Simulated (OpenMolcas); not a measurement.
# Sc²⁺ among point charges: CASSCF and CASPT2 levels and susceptibility

How does a field of 6 point charges split the states of Sc²⁺, and what χT follows?

Program: OpenMolcas 26.06. Level of theory: state-averaged CASSCF and CASPT2, spin-orbit coupling by RASSI with atomic mean-field integrals. These are calculated values, not measurements, unless marked.

**1. The system**

```
Species                           : Sc²⁺ (scandium, Z = 21, 19 electrons)
Basis                             : ANO-RCC-VDZP [5s4p2d1f], 34 functions
Scalar Hamiltonian                : DKH2, point nucleus
Inactive shells                   : 1s 2s 2p 3s 3p
Active space                      : 1 electron in 5 orbitals (3d)
Some configurations of this space : 3d
Orbitals                          : optimised for each spin and parity, averaged over all roots
```

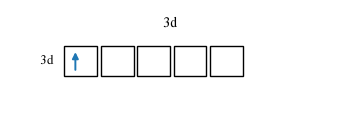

Outer shells as boxes.

The ion sits among 6 point charges of -2.2 e arranged as an octahedron (Oh), 2.32 Å from the ion.

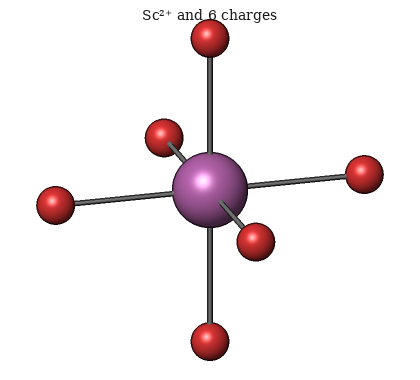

The ion and the point charges (red).

Each step is its own input file, run in one work folder so that later steps find the files of earlier ones. Labels, J, g values, rates, χT and fits are worked out afterwards by a script from the matrices that RASSI stores. The input lists half of the charges; inversion (Group=XYZ) makes the rest.

**2. One- and two-electron integrals**

The input, a.inp:

```
&GATEWAY
Coord
1

Sc 0.0 0.0 0.0
Basis=ANO-RCC-VDZP
Group=XYZ
NoMove
AngMom=0.0 0.0 0.0
AMFI
XField
3 Angstrom 0
2.320000 0.000000 0.000000 -2.200000
0.000000 2.320000 0.000000 -2.200000
0.000000 0.000000 2.320000 -2.200000
&SEWARD
```

Command:

```sh
$ OMP_NUM_THREADS=1 MOLCAS_MEM=1689 MOLCAS_PROJECT=a pymolcas a.inp > a.log
```

The log of the run:

```text
Basis set label: SC.ANO-RCC...5S4P2D1F.

      Electronic valence basis set:
      ------------------
      Associated Effective Charge  21.000000 au
      Associated Actual Charge     21.000000 au
      Nuclear Model: Point charge

      Shell  nPrim  nBasis  Cartesian Spherical Contaminant
         s      21       5        X
         p      15       4        X
         d      10       2                 X
         f       6       1                 X
                  Relativistic Douglas-Kroll-Hess integrals:
                    - DKH order of Hamiltonian: 2
                    - DKH order of Properties : 0
                  Atomic mean-field integrals
```

**3. Reference wave functions, doublets of even parity, 5 roots**

The input, a.inp:

```
&RASSCF
FileOrb=start.orb
Symmetry=1
Spin=2
nActEl=1 0 0
Inactive=3 6
Ras2=5 0
CIRoot=5 5 1
SDav=5
CIMx=300
Iter=120 100
PrWF=0.3
OrbListing=Nothing
MaxOrb=0
>>> COPY $Project.JobIph JOB001
```

Command:

```sh
$ OMP_NUM_THREADS=1 MOLCAS_MEM=1689 MOLCAS_PROJECT=a pymolcas a.inp > a.log
```

start.orb holds the contracted functions of the basis, ordered by shell, or the orbitals of the step before.

The log of the run, cut to the lines that bear on the results:

```text
[...]
      Number of active orbitals                  5
[...]
      Spin quantum number                      0.5
[...]
      Active orbitals                            5   0
[...]
      Number of CSFs                             5
      Number of root(s) required                 5
[...]
      Convergence after  9 iterations
[...]
      Natural orbitals and occupation numbers for root  1
      sym 1:   0.000000  -0.000000  -0.000000   1.000000   0.000000
      Natural orbitals and occupation numbers for root  2
      sym 1:   0.000000   1.000000  -0.000000  -0.000000   0.000000
      Natural orbitals and occupation numbers for root  3
      sym 1:   1.000000  -0.000000   0.000000  -0.000000   0.000000
::    RASSCF root number  1 Total energy:   -768.68499477
::    RASSCF root number  2 Total energy:   -768.68499477
::    RASSCF root number  3 Total energy:   -768.68499477
::    RASSCF root number  4 Total energy:   -768.62709519
::    RASSCF root number  5 Total energy:   -768.62709519
```

**4. RASSI: spin-orbit coupling between the states**

The input, a.inp:

```
&RASSI
NrOfJobIphs=1 5
1 2 3 4 5
IphNames
JOB001
EJob
SpinOrbit
DIPRint=1.0
SOCoupling=1000.0
Subsets=2
Property=9
'ANGMOM' 1 'ANGMOM' 2 'ANGMOM' 3 'MLTPL  1' 1 'MLTPL  1' 2 'MLTPL  1' 3
'AMFI' 1 'AMFI' 2 'AMFI' 3
SOProperty=3
'ANGMOM' 1 'ANGMOM' 2 'ANGMOM' 3
```

The log of the run, cut to the lines that bear on the results:

```text
SPIN-FREE ENERGIES:
  (Shifted by EMIN (a.u.) =       -768.6849947738)
 SF State       Relative EMIN(au)   Rel lowest level(eV)    D:o, cm**(-1)      L_eff
     1             0.0000000000        0.0000000000              0.0000         2.0
     2             0.0000000000        0.0000000000              0.0000         2.0
     3             0.0000000000        0.0000000000              0.0000         2.0
     4             0.0578995819        1.5755278864          12707.4894         2.0
     5             0.0578995819        1.5755278864          12707.4894         2.0
     Dipole printing threshold changed to   1.00000000E+00
Eigenvalues of complex Hamiltonian:
   -----------------------------------
  (Shifted by EMIN (a.u.) =       -768.6849947738)
 SO State       Relative EMIN(au)   Rel lowest level(eV)    D:o, cm**(-1)     J-value
     1            -0.0001517249        0.0000000000              0.0000         1.0
     2            -0.0001517249        0.0000000000              0.0000         1.0
     3            -0.0001517249        0.0000000000              0.0000         1.9
     4            -0.0001517249        0.0000000000              0.0000         1.9
     5             0.0002976599        0.0122283834             98.6286         2.0
     6             0.0002976599        0.0122283834             98.6286         2.0
     7             0.0579024768        1.5797353071          12741.4245         1.1
     8             0.0579024768        1.5797353071          12741.4245         1.1
     9             0.0579024768        1.5797353071          12741.4245         2.1
    10             0.0579024768        1.5797353071          12741.4245         2.1
Weights of the five most important spin-orbit-free states for each spin-orbit state.
[...]
```

Time for these steps: 1.4 s (1 thread, shared host).

States without spin-orbit coupling:

```
state  degeneracy  E (cm-1)  free-ion L (%)
  2T2           3         0         D (100)
   2E           2     12707         D (100)
```

With spin-orbit coupling:

```csv
E (cm-1),Degeneracy,Label,2S+1,g
0.0,4,Γ8,2,
98.6,2,Γ7,2,2.00 2.00 2.00
12741,4,Γ8,2,
```

Principal g values are given for doublets only; a zero marks a field direction without first-order Zeeman splitting.

Powder χT (cm³ K/mol): 0.01 at 2 K, 0.03 at 5 K, 0.05 at 10 K, 0.11 at 20 K, 0.25 at 50 K, 0.40 at 100 K, 0.47 at 150 K, 0.51 at 200 K, 0.54 at 250 K, 0.56 at 300 K.

A ligand-field fit to the states below 45000 cm-1 gives 10Dq = 12707 cm-1, the gap between the two states.

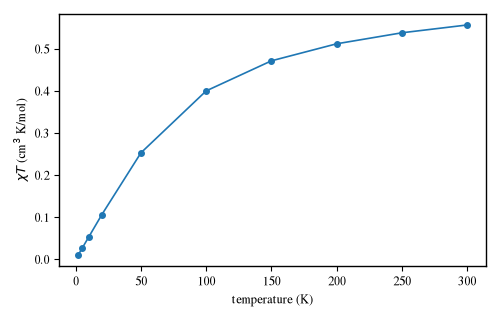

χT against temperature.

**5. CASPT2: IPEA 0.25, imaginary shift 0.1 (closed shells correlated: 3s 3p)**

The input, a.inp:

```
>>> COPY JOB001 $Project.JobIph
&CASPT2
Multistate=5 1 2 3 4 5
NoMult
Frozen=2 3
IPEA=0.25
Imaginary=0.1
MaxIter=60
WThr=0.0 0.3 0.05
PrWF=0.5
NoMix
```

Command:

```sh
$ OMP_NUM_THREADS=1 MOLCAS_MEM=1689 MOLCAS_PROJECT=a pymolcas a.inp > a.log
```

The log of the run:

```text
Orbital specifications:
      -----------------------

      Symmetry species                           1   2
                                                ag  au
      Frozen orbitals                            2   3
      Inactive orbitals                          1   3
      Active orbitals                            5   0
      Secondary orbitals                         7  13
      Deleted orbitals                           0   0
      Number of basis functions                 15  19
Type of calculation                        SS-CASPT2
      Fock operator                              state-specific
      IPEA shift                                 0.25
      Real shift                                 0.00
      Imaginary shift                            0.10
      The input orbitals will be transformed to quasi-canonical
Reference energy:        -768.6849947738
      E2 (Non-variational):      -0.2161375228
      Shift correction:          -0.0001121760
      E2 (Variational):          -0.2162496989
      Total energy:            -768.9012444727
      Residual norm:              0.0000000436
      Reference weight:           0.95515
      Contributions to the CASPT2 correlation energy
      Active & Virtual Only:         -0.0000000066
      One Inactive Excited:          -0.0379806629
      Two Inactive Excited:          -0.1781568533
Reference energy:        -768.6849947738
      E2 (Non-variational):      -0.2161375306
      Shift correction:          -0.0001121761
      E2 (Variational):          -0.2162497067
      Total energy:            -768.9012444805
      Residual norm:              0.0000000436
      Reference weight:           0.95515
      Contributions to the CASPT2 correlation energy
      Active & Virtual Only:         -0.0000000066
      One Inactive Excited:          -0.0379806711
      Two Inactive Excited:          -0.1781568530
::    CASPT2 Root  1     Total energy:   -768.90124447
::    CASPT2 Root  2     Total energy:   -768.90124448
::    CASPT2 Root  3     Total energy:   -768.90124456
::    CASPT2 Root  4     Total energy:   -768.84252237
::    CASPT2 Root  5     Total energy:   -768.84246142
```

This run took 0.41 s in all on 1 thread, shared host.

SS-CASPT2: lowest energy less the reference's lowest, -0.2162 hartree; reference weights 0.955 to 0.956.

Spin-free states, with their symmetry labels:

```
state  degeneracy  E (cm-1)  free-ion L (%)
  2T2           3         0         D (100)
   2E           2     12895         D (100)
```

With spin-orbit coupling:

| E (cm-1) | Degeneracy | Label | 2S+1 | g |
| --- | --- | --- | --- | --- |
| 0 | 4 | Γ8 | 2 |  |
| 99 | 2 | Γ7 | 2 | 2.00 2.00 2.00 |
| 12930 | 4 | Γ8 | 2 |  |

Powder χT (cm³ K/mol): 0.01 at 2 K, 0.03 at 5 K, 0.05 at 10 K, 0.11 at 20 K, 0.25 at 50 K, 0.40 at 100 K, 0.47 at 150 K, 0.51 at 200 K, 0.54 at 250 K, 0.56 at 300 K.

A ligand-field fit to the states below 45000 cm-1 gives 10Dq = 12895 cm-1, the gap between the two states.

**6. The methods side by side**

A. CASSCF
B. SS-CASPT2, IPEA 0.25, imaginary shift 0.1 (closed shells correlated: 3s 3p)

```
method  ground state  first state of that spin (cm-1)  first gap with spin-orbit (cm-1)  χT at 300 K
     A           2T2                         2E 12710                              98.6         0.56
     B           2T2                         2E 12890                              98.6         0.56
```

**7. Results**

| quantity | value |
| --- | --- |
| method | SS-CASPT2, IPEA 0.25, imaginary shift 0.1 (closed shells correlated: 3s 3p) |
| spin-free ground state | 2T2, 3-fold in its orbital part |
| first state of the same spin within the active space | 2E at 12900 cm⁻¹ |
| lowest level | 4-fold Γ8 |
| next level | 98.6 cm⁻¹ |
| χT at 300 K | 0.56 cm³ K/mol |
| effective moment at 300 K | 2.11 μB |

Cost by method:

```
                                              method  time of its own steps  time with the reference
                                           A. CASSCF                  1.4 s                    1.4 s
B. SS-CASPT2, IPEA 0.25, imaginary shift 0.1, +3s 3p                 0.41 s                    1.8 s
```

Times are of one thread on a shared host.

What this shows: The spin-free ground state (2T2) comes to 100 % from free-ion D terms and keeps the highest spin of the shell. χT at 300 K is 0.56, against 0.38 cm³ K/mol for the spin alone, so orbital moment adds to it. A ligand-field fit to the states below 45000 cm-1 gives 10Dq = 12895 cm-1, the gap between the two states. CASPT2 does not keep the components of a term degenerate, and the means are used. The field of point charges can differ much from that of real complexes. Point charges carry no covalency, so the field is a model and not that of real ligands.
